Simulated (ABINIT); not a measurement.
# Excitons of Cu2O (Cuprite) on ever denser meshes, part 2 of 3

Wanted: excitons and ε₂ of Cu2O (Cuprite), with cost.

ABINIT 10.8.3; LDA and many-body steps on it, plane waves. Known limits of the many-body steps: not at the basis limit; d shell near the gap, gap tends to lie low; coarse k mesh; bindings not settled in the k mesh.

So far. Step 4 (Self-energy, 4×4×4 mesh, 135 bands, screening to 130.6 …): The gap on the mesh goes from 0.51 eV to 1.36 eV, a correction of +0.85 eV. Step 5 (Excitons): The lowest state lies at 1.166 eV, 0.195 eV under the direct gap.

The database entry behind the starting cell differs from later determinations by our own check (0.1 to 0.3 % short, probably kX units), so it need not match the best structure at ambient conditions.

### 6. Model screening

Level of this step: Bethe-Salpeter equation on LDA with a scissors shift, plane waves, norm-conserving pseudopotentials (ABINIT).

Contents of run.abi:

```
acell 3*1.0 Angstrom
rprim 
  4.260000000000 0.000000000000 0.000000000000
  0.000000000000 4.260000000000 0.000000000000
  0.000000000000 0.000000000000 4.260000000000
ntypat 2
znucl 29 8
natom 6
typat 1 1 1 1 2 2
xred 
  0.250000000000 0.250000000000 0.250000000000
  0.250000000000 0.750000000000 0.750000000000
  0.750000000000 0.750000000000 0.250000000000
  0.750000000000 0.250000000000 0.750000000000
  0.000000000000 0.000000000000 0.000000000000
  0.500000000000 0.500000000000 0.500000000000
pp_dirpath "pseudos"
pseudos "Cu.upf, O.upf"
ecut 38
ngkpt 4 4 4
nshiftk 1
shiftk 0 0 0
kptopt 1
chksymbreak 0
istwfk *1
occopt 1
irdwfk 1
optdriver 99
bs_calctype 1
mbpt_sciss 0.853 eV
bs_loband 42
nband 45
bs_exchange_term 1
bs_coulomb_term 21
bs_coupling 0
bs_algorithm 1
bs_freq_mesh 0 4 0.05 eV
zcut 0.1 eV
ecuteps 3
ecutwfn 19
inclvkb 2
mdf_epsinf 11.4
irdden 1
indata_prefix "in"
outdata_prefix "out"
tmpdata_prefix "tmp"
```

Run with:

```sh
$ OMP_NUM_THREADS=1 mpirun -n 4 abinit run.abi > log
```

Numbers of over 12 decimals in the logs are rounded to 6 here.

The log of the run:

```text
.Version 10.8.3 of ABINIT. v10.8.2 released Aug 2026.

 Symmetries : space group Pn -3 m (#224); Bravais cP (primitive cubic)
[... echo of the input left out ...]
== DATASET  1 ==================================================================
-   mpi_nproc: 4, omp_nthreads: 1 (-1 if OMP is not activated)

--- !DatasetInfo
iteration_state: {dtset: 1, }
dimensions: {natom: 6, nkpt: 10, mband: 45, nsppol: 1, nspinor: 1, nspden: 1, mpw: 2103, }
cutoff_energies: {ecut:  19.0, pawecutdg:  -1.0, }
electrons: {nelect:   8.80000000E+01, charge:   0.00000000E+00, occopt:   1.00000000E+00, tsmear:   1.00000000E-02, }

 Exciton: Calculation of dielectric properties by solving the Bethe-Salpeter equation
 in frequency domain and reciprocal space on a transitions basis set.
 Based on a program developed by L. Reining, V. Olevano, F. Sottile,
 S. Albrecht, and G. Onida. Incorporated in ABINIT by M. Giantomassi.

.Using double precision arithmetic ; gwpc =  8

[... cell and pseudopotentials left out ...]
--------------------------------------------------------------------------------

 ==== K-mesh for the wavefunctions ====
 Number of points in the irreducible wedge :    10
[... list of points left out ...]
 Together with 48 symmetry operations and time-reversal symmetry
 yields    64 points in the full Brillouin Zone.

 ==== Q-mesh for the screening function ====
 Number of points in the irreducible wedge :    10
[... list of points left out ...]
 Together with 48 symmetry operations and time-reversal symmetry
 yields    64 points in the full Brillouin Zone.

 vcoul_init : cutoff-mode = AUXILIARY_FUNCTION
 q-points for optical limit:   1
     1)      0.000010    0.000020    0.000030
 setmesh: FFT mesh size selected  =    24x   24x   24
[...]
q = (  0.000000  0.000000  1.281234) [r.l.u.]
 Number of electrons calculated from density =   87.2543; Expected =   88.0000
 average of density, n =  0.167248
 r_s =    1.1259
 omega_plasma =   39.4490 [eV]

. Writing resonant excitonic Hamiltonian on file out_BSR; file size=   0.00 [Gb].
 Direct diagonalization of the resonant excitonic Hamiltonian, Matrix size= 192
. Using LAPACK sequential version.
 Excitonic eigenvalues in eV up to n=   32
   1.17288   1.17291   1.17314   1.84095   1.84096   1.84105   1.84218   1.84227
   1.84229   1.85526   1.85527   1.85531   1.86679   1.86694   1.86781   2.38223
   2.38226   2.38242   2.38440   2.38458   2.38460   2.38787   2.38788   2.38988
   2.41165   2.41187   2.41230   2.65091   2.65100   2.65106   2.65657   2.65659

 First excitonic eigenvalue=    1.17 [eV]
 Last  excitonic eigenvalue=    4.09 [eV]

 GW  direct gap       1.36  0.00 [eV]
 EXC direct gap       1.17  0.00 [eV]
 EXC binding energy   0.19  0.00 [eV]

 Excitonic eigenvalues up to the GW energy gap [eV]
  1 (  1.17  0.00)
  2 (  1.17  0.00)
  3 (  1.17  0.00)

 Macroscopic dielectric function:
 omega [eV] <KS_RPA_nlf>  <GW_RPA_nlf>  <BSE>
   0.0000   1.7619   0.0000   1.5859   0.0000   1.6275   0.0000
   0.0500   1.7621   0.0010   1.5860   0.0004   1.6277   0.0005
   0.1000   1.7628   0.0019   1.5863   0.0009   1.6281   0.0011
[...]
0.4000   1.7775   0.0080   1.5929   0.0035   1.6362   0.0044
   0.4500   1.7818   0.0092   1.5947   0.0040   1.6385   0.0050

 Writing KS-RPA macroscopic dielectric function without local fields to file: out_RPA_NLF_MDF
 Writing GW-RPA macroscopic dielectric function without local fields to file: out_GW_NLF_MDF
 Writing EXC Macroscopic dielectric function to file: out_EXC_MDF

== END DATASET(S) ==============================================================
================================================================================

 -outvars: echo values of variables after computation  --------
           etotal      0.0000000000E+00
            nband          45
             nkpt          10
          spgroup         224
 [... the other variables as echoed above ...]

 Calculation completed.
```

Run time: 4.5 s. Hardware: 4 MPI ranks of Arm Neoverse V2, shared host; peak memory 0.53 GiB.

Numbers from this step:

```
direct gap of the transition levels                            : 1.361 eV
transitions in the window                                      : 192
first strong exciton (over a fiftieth of the strongest listed) : 1.841 eV
lowest state                                                   : 1.173 eV
binding of the lowest state below the direct gap               : 0.1881 eV
Coulomb term of one mesh cell                                  : 0.2105 eV
```

The binding is 0.89 times the screened Coulomb term of one mesh cell (0.21 eV), so it is not shown settled.

The lowest state lies at 1.173 eV, 0.188 eV under the direct gap.

The ε₂ has structure finer than the step of the table below, so its rows give means over 0.25 eV, whole bins alone (the curve runs from 0 to 3.95 eV). Peaks (eV: height): BSE 3.300: 5.38; no electron-hole interaction 3.550: 5.12; Kohn-Sham, no shift 2.700: 5.09, 3.350: 2.46.

Mean over the three Cartesian directions of q; broadening 0.1 eV; transition window only. Limits: finite bands, cutoff and mesh; d shell near the gap, gap tends to lie low; exciton not shown settled in the k mesh. The ε₂ by photon energy; means over each step:

| photon energy (eV) | BSE | no electron-hole interaction | Kohn-Sham, no shift |
| --- | --- | --- | --- |
| 0.25 | 0.00271 | 0.00218 | 0.00492 |
| 0.50 | 0.00560 | 0.00450 | 0.0104 |
| 0.75 | 0.00891 | 0.00709 | 0.0170 |
| 1.00 | 0.0129 | 0.0102 | 0.0259 |
| 1.25 | 0.0181 | 0.0140 | 0.0394 |
| 1.50 | 0.0254 | 0.0190 | 0.0642 |
| 1.75 | 0.0372 | 0.0260 | 0.120 |
| 2.00 | 0.0552 | 0.0365 | 0.221 |
| 2.25 | 0.103 | 0.0544 | 0.528 |
| 2.50 | 0.190 | 0.0969 | 2.17 |
| 2.75 | 0.356 | 0.171 | 4.10 |
| 3.00 | 1.03 | 0.347 | 2.27 |
| 3.25 | 4.02 | 1.11 | 1.72 |
| 3.50 | 2.98 | 4.11 | 1.37 |
| 3.75 | 1.55 | 2.85 | 0.288 |

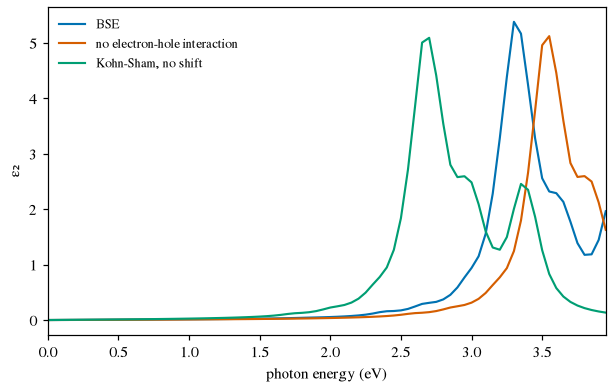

ε₂, plotted against photon energy.

### 7. Empty states on the mesh, 6×6×6 mesh, 56 bands

This step: DFT, LDA, plane waves, norm-conserving pseudopotentials.

run.abi: that of step 6 with these lines changed.

```diff
@@ -19,3 +19,3 @@
 ecut 38
-ngkpt 4 4 4
+ngkpt 6 6 6
 nshiftk 1
@@ -24,21 +24,10 @@
 chksymbreak 0
+iscf -2
+irdden 1
 istwfk *1
-occopt 1
-irdwfk 1
-optdriver 99
-bs_calctype 1
-mbpt_sciss 0.853 eV
-bs_loband 42
-nband 45
-bs_exchange_term 1
-bs_coulomb_term 21
-bs_coupling 0
-bs_algorithm 1
-bs_freq_mesh 0 4 0.05 eV
-zcut 0.1 eV
-ecuteps 3
-ecutwfn 19
-inclvkb 2
-mdf_epsinf 11.4
-irdden 1
+nband 56
+nbdbuf 4
+tolwfr 1e-09
+nstep 60
+prtvol 0
 indata_prefix "in"
```

The log of the run:

```text
.Version 10.8.3 of ABINIT. v10.8.2 released Aug 2026.

 Symmetries : space group Pn -3 m (#224); Bravais cP (primitive cubic)
[... echo of the input left out ...]
== DATASET  1 ==================================================================
-   mpi_nproc: 4, omp_nthreads: 1 (-1 if OMP is not activated)

--- !DatasetInfo
iteration_state: {dtset: 1, }
dimensions: {natom: 6, nkpt: 20, mband: 56, nsppol: 1, nspinor: 1, nspden: 1, mpw: 5904, }
cutoff_energies: {ecut:  38.0, pawecutdg:  -1.0, }
[...]
0.15692    0.21037    0.21037    0.21037    0.22904    0.25425    0.25425    0.49766
   0.49766    0.49766    0.54945    0.54945    0.54945    0.59680    0.67285    0.67359
 prteigrs : prtvol=0 or 1, do not print more k-points.

== END DATASET(S) ==============================================================
================================================================================

 -outvars: echo values of variables after computation  --------
            nband          56
             nkpt          20
          spgroup         224
 [... the other variables as echoed above ...]

 Calculation completed.
```

Run time: 32 s. Hardware: 4 MPI ranks; peak memory 0.38 GiB; 2.1 min of CPU time.

This step gave:

- gap: 0.5080 eV
- k of the valence top: 0, 0, 0
- k of the conduction bottom: 0, 0, 0
- least direct gap: 0.5080 eV
- k points computed: 20
- lowest point of the top converged band, above the valence top: 7.348 eV

On this mesh the gap is 0.508 eV.

### 8. k mesh (6×6×6)

This step: Bethe-Salpeter equation on LDA with a scissors shift, plane waves, norm-conserving pseudopotentials.

run.abi: that of step 7 with these lines changed.

```diff
@@ -24,10 +24,21 @@
 chksymbreak 0
-iscf -2
+istwfk *1
+occopt 1
+irdwfk 1
+optdriver 99
+bs_calctype 1
+mbpt_sciss 0.853 eV
+bs_loband 42
+nband 45
+bs_exchange_term 1
+bs_coulomb_term 21
+bs_coupling 0
+bs_algorithm 1
+bs_freq_mesh 0 4 0.05 eV
+zcut 0.1 eV
+ecuteps 3
+ecutwfn 19
+inclvkb 2
+mdf_epsinf 11.4
 irdden 1
-istwfk *1
-nband 56
-nbdbuf 4
-tolwfr 1e-09
-nstep 60
-prtvol 0
 indata_prefix "in"
```

The log of the run:

```text
.Version 10.8.3 of ABINIT. v10.8.2 released Aug 2026.

 Symmetries : space group Pn -3 m (#224); Bravais cP (primitive cubic)
[... echo of the input left out ...]
== DATASET  1 ==================================================================
-   mpi_nproc: 4, omp_nthreads: 1 (-1 if OMP is not activated)

--- !DatasetInfo
iteration_state: {dtset: 1, }
dimensions: {natom: 6, nkpt: 20, mband: 45, nsppol: 1, nspinor: 1, nspden: 1, mpw: 2103, }
cutoff_energies: {ecut:  19.0, pawecutdg:  -1.0, }
electrons: {nelect:   8.80000000E+01, charge:   0.00000000E+00, occopt:   1.00000000E+00, tsmear:   1.00000000E-02, }

 Exciton: Calculation of dielectric properties by solving the Bethe-Salpeter equation
 in frequency domain and reciprocal space on a transitions basis set.
 Based on a program developed by L. Reining, V. Olevano, F. Sottile,
 S. Albrecht, and G. Onida. Incorporated in ABINIT by M. Giantomassi.

.Using double precision arithmetic ; gwpc =  8

[... cell and pseudopotentials left out ...]
--------------------------------------------------------------------------------

 ==== K-mesh for the wavefunctions ====
 Number of points in the irreducible wedge :    20
[... list of points left out ...]
 Together with 48 symmetry operations and time-reversal symmetry
 yields   216 points in the full Brillouin Zone.

 ==== Q-mesh for the screening function ====
 Number of points in the irreducible wedge :    20
[... list of points left out ...]
 Together with 48 symmetry operations and time-reversal symmetry
 yields   216 points in the full Brillouin Zone.

 vcoul_init : cutoff-mode = AUXILIARY_FUNCTION
 q-points for optical limit:   1
     1)      0.000010    0.000020    0.000030
 setmesh: FFT mesh size selected  =    24x   24x   24
[...]
q = (  0.000000  0.000000  1.281234) [r.l.u.]
 Number of electrons calculated from density =   87.2462; Expected =   88.0000
 average of density, n =  0.167233
 r_s =    1.1260
 omega_plasma =   39.4472 [eV]

. Writing resonant excitonic Hamiltonian on file out_BSR; file size=   0.00 [Gb].
 Direct diagonalization of the resonant excitonic Hamiltonian, Matrix size= 648
. Using LAPACK sequential version.
 Excitonic eigenvalues in eV up to n=   32
   1.22565   1.22565   1.22571   1.53341   1.53343   1.53361   1.53526   1.53526
   1.53526   1.53589   1.53589   1.53589   1.54500   1.54500   1.54500   1.82603
   1.82603   1.82604   1.82729   1.82730   1.82730   1.83002   1.83053   1.83053
   1.83432   1.83433   1.83449   2.09417   2.09451   2.09452   2.09452   2.10229

 First excitonic eigenvalue=    1.23 [eV]
 Last  excitonic eigenvalue=    4.18 [eV]

 GW  direct gap       1.36  0.00 [eV]
 EXC direct gap       1.23  0.00 [eV]
 EXC binding energy   0.14  0.00 [eV]

 Excitonic eigenvalues up to the GW energy gap [eV]
  1 (  1.23  0.00)
  2 (  1.23  0.00)
  3 (  1.23  0.00)

 Macroscopic dielectric function:
 omega [eV] <KS_RPA_nlf>  <GW_RPA_nlf>  <BSE>
   0.0000   1.8698   0.0000   1.6670   0.0000   1.7068   0.0000
   0.0500   1.8701   0.0011   1.6672   0.0005   1.7069   0.0006
   0.1000   1.8709   0.0023   1.6675   0.0010   1.7074   0.0012
[...]
0.4000   1.8882   0.0095   1.6751   0.0041   1.7165   0.0049
   0.4500   1.8932   0.0108   1.6773   0.0047   1.7191   0.0056

 Writing KS-RPA macroscopic dielectric function without local fields to file: out_RPA_NLF_MDF
 Writing GW-RPA macroscopic dielectric function without local fields to file: out_GW_NLF_MDF
 Writing EXC Macroscopic dielectric function to file: out_EXC_MDF

== END DATASET(S) ==============================================================
================================================================================

 -outvars: echo values of variables after computation  --------
           etotal      0.0000000000E+00
            nband          45
             nkpt          20
          spgroup         224
 [... the other variables as echoed above ...]

 Calculation completed.
```

The job ended after 16 s (4 MPI ranks; peak memory 0.84 GiB; 63 s of CPU time).

Numbers from this step:

* direct gap of the transition levels: 1.361 eV
* transitions in the window: 648
* first strong exciton (over a fiftieth of the strongest listed): 1.826 eV
* lowest state: 1.226 eV
* binding of the lowest state below the direct gap: 0.1354 eV
* Coulomb term of one mesh cell: 0.1403 eV

The binding is 0.96 times the screened Coulomb term of one mesh cell (0.14 eV), so it is not shown settled.

The lowest state lies at 1.226 eV, 0.135 eV under the direct gap.

The ε₂ has structure finer than the step of the table below, so its rows give means over 0.2 eV, whole bins alone (the curve runs from 0 to 3.95 eV). Peaks (eV: height): BSE 3.40: 4.78; no electron-hole interaction 3.55: 4.73; Kohn-Sham, no shift 2.70: 4.74, 3.05: 4.00.

Mean over the three Cartesian directions of q; broadening 0.1 eV; transition window only. Limits: finite bands, cutoff and mesh; d shell near the gap, gap tends to lie low; exciton not shown settled in the k mesh. Table of ε₂ by photon energy; means over each step:

| photon energy (eV) | BSE | no electron-hole interaction | Kohn-Sham, no shift |
| --- | --- | --- | --- |
| 0.2 | 0.00241 | 0.00201 | 0.00461 |
| 0.4 | 0.00495 | 0.00413 | 0.00953 |
| 0.6 | 0.00772 | 0.00638 | 0.0152 |
| 0.8 | 0.0108 | 0.00890 | 0.0224 |
| 1.0 | 0.0146 | 0.0118 | 0.0330 |
| 1.2 | 0.0192 | 0.0153 | 0.0471 |
| 1.4 | 0.0253 | 0.0197 | 0.0705 |
| 1.6 | 0.0347 | 0.0255 | 0.105 |
| 1.8 | 0.0522 | 0.0342 | 0.175 |
| 2.0 | 0.0733 | 0.0473 | 0.329 |
| 2.2 | 0.109 | 0.0669 | 0.573 |
| 2.4 | 0.179 | 0.0960 | 1.40 |
| 2.6 | 0.329 | 0.153 | 3.38 |
| 2.8 | 0.528 | 0.283 | 4.15 |
| 3.0 | 1.04 | 0.488 | 3.54 |
| 3.2 | 2.58 | 1.10 | 2.86 |
| 3.4 | 4.45 | 2.70 | 1.08 |
| 3.6 | 3.43 | 4.42 | 0.385 |
| 3.8 | 3.16 | 3.41 | 0.181 |

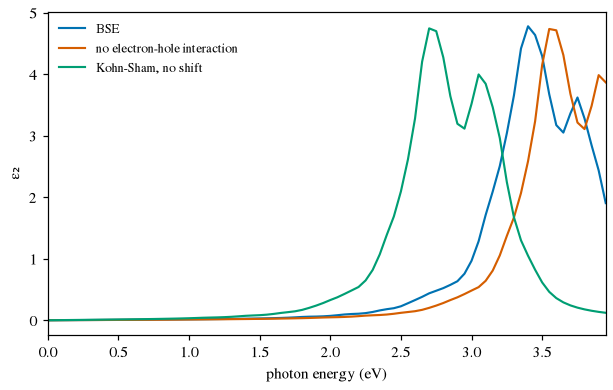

ε₂, plotted against photon energy.

The window of bands is narrower than in the first exciton run, so this row is not like for like with it.

### 9. Empty states on the mesh, 8×8×8 mesh, 56 bands

This step: DFT, LDA, plane waves, norm-conserving pseudopotentials.

run.abi: that of step 8 with these lines changed.

```diff
@@ -19,3 +19,3 @@
 ecut 38
-ngkpt 6 6 6
+ngkpt 8 8 8
 nshiftk 1
@@ -24,21 +24,10 @@
 chksymbreak 0
+iscf -2
+irdden 1
 istwfk *1
-occopt 1
-irdwfk 1
-optdriver 99
-bs_calctype 1
-mbpt_sciss 0.853 eV
-bs_loband 42
-nband 45
-bs_exchange_term 1
-bs_coulomb_term 21
-bs_coupling 0
-bs_algorithm 1
-bs_freq_mesh 0 4 0.05 eV
-zcut 0.1 eV
-ecuteps 3
-ecutwfn 19
-inclvkb 2
-mdf_epsinf 11.4
-irdden 1
+nband 56
+nbdbuf 4
+tolwfr 1e-09
+nstep 60
+prtvol 0
 indata_prefix "in"
```

The log of the run:

```text
.Version 10.8.3 of ABINIT. v10.8.2 released Aug 2026.

 Symmetries : space group Pn -3 m (#224); Bravais cP (primitive cubic)
[... echo of the input left out ...]
== DATASET  1 ==================================================================
-   mpi_nproc: 4, omp_nthreads: 1 (-1 if OMP is not activated)

--- !DatasetInfo
iteration_state: {dtset: 1, }
dimensions: {natom: 6, nkpt: 35, mband: 56, nsppol: 1, nspinor: 1, nspden: 1, mpw: 5904, }
cutoff_energies: {ecut:  38.0, pawecutdg:  -1.0, }
[...]
0.15692    0.21037    0.21037    0.21037    0.22904    0.25425    0.25425    0.49766
   0.49766    0.49766    0.54945    0.54945    0.54945    0.59680    0.67285    0.67359
 prteigrs : prtvol=0 or 1, do not print more k-points.

== END DATASET(S) ==============================================================
================================================================================

 -outvars: echo values of variables after computation  --------
            nband          56
             nkpt          35
          spgroup         224
 [... the other variables as echoed above ...]

 Calculation completed.
```

Run time: 55 s. Hardware: 4 MPI ranks; peak memory 0.46 GiB; 3.7 min of CPU time.

This step gave:

```
gap                                                           : 0.5080 eV
k of the valence top                                          : 0, 0, 0
k of the conduction bottom                                    : 0, 0, 0
least direct gap                                              : 0.5080 eV
k points computed                                             : 35
lowest point of the top converged band, above the valence top : 7.417 eV
```

On this mesh the gap is 0.508 eV.

### 10. k mesh (8×8×8)

This step: Bethe-Salpeter equation on LDA with a scissors shift, plane waves, norm-conserving pseudopotentials.

run.abi: that of step 9 with these lines changed.

```diff
@@ -24,10 +24,21 @@
 chksymbreak 0
-iscf -2
+istwfk *1
+occopt 1
+irdwfk 1
+optdriver 99
+bs_calctype 1
+mbpt_sciss 0.853 eV
+bs_loband 42
+nband 45
+bs_exchange_term 1
+bs_coulomb_term 21
+bs_coupling 0
+bs_algorithm 1
+bs_freq_mesh 0 4 0.05 eV
+zcut 0.1 eV
+ecuteps 3
+ecutwfn 19
+inclvkb 2
+mdf_epsinf 11.4
 irdden 1
-istwfk *1
-nband 56
-nbdbuf 4
-tolwfr 1e-09
-nstep 60
-prtvol 0
 indata_prefix "in"
```

The log of the run:

```text
.Version 10.8.3 of ABINIT. v10.8.2 released Aug 2026.

 Symmetries : space group Pn -3 m (#224); Bravais cP (primitive cubic)
[... echo of the input left out ...]
== DATASET  1 ==================================================================
-   mpi_nproc: 4, omp_nthreads: 1 (-1 if OMP is not activated)

--- !DatasetInfo
iteration_state: {dtset: 1, }
dimensions: {natom: 6, nkpt: 35, mband: 45, nsppol: 1, nspinor: 1, nspden: 1, mpw: 2103, }
cutoff_energies: {ecut:  19.0, pawecutdg:  -1.0, }
[...]
Writing KS-RPA macroscopic dielectric function without local fields to file: out_RPA_NLF_MDF
 Writing GW-RPA macroscopic dielectric function without local fields to file: out_GW_NLF_MDF
 Writing EXC Macroscopic dielectric function to file: out_EXC_MDF

== END DATASET(S) ==============================================================
================================================================================

 -outvars: echo values of variables after computation  --------
           etotal      0.0000000000E+00
            nband          45
             nkpt          35
          spgroup         224
 [... the other variables as echoed above ...]

 Calculation completed.
```

It took 73 s on 4 MPI ranks; peak memory 1.3 GiB.

Numbers from this step:

```
direct gap of the transition levels                            : 1.361 eV
transitions in the window                                      : 1536
first strong exciton (over a fiftieth of the strongest listed) : 1.433 eV
lowest state                                                   : 1.256 eV
binding of the lowest state below the direct gap               : 0.1050 eV
Coulomb term of one mesh cell                                  : 0.1052 eV
```

The binding is 1.00 times the screened Coulomb term of one mesh cell (0.11 eV), so it is not shown settled.

The lowest state lies at 1.256 eV, 0.105 eV under the direct gap.

The window of bands is narrower than in the first exciton run, so this row is not like for like with it.

(Part 2 of 3 ends here.)

[Paths, hosts, dates, memory and timing lines, banners, echoed tables and standing remarks are left out of the program output.]

[Logs are printed without paths, hosts, clocks, repeated set-up lines and the standing remarks that a program may print on its own settings, such as how far it seeks lower states.]

[Runs of the session that timed out or met a known fault of the program may be left out.]

[Hosts, paths, dates, database ids (printed as entryN), source tags and the programs' standing remarks are cut or masked in the printed files.]

[G0W0 gaps are taken among the corrected bands and points alone; a level outside them can change the order at an edge.]

[Where the unnamed code stands beside ABINIT at settings called matched, ABINIT's density can come from a denser mesh and the files from another edition; pairs whose starting gaps differed by over 0.03 eV were left out, so agreement reads better than it is.]
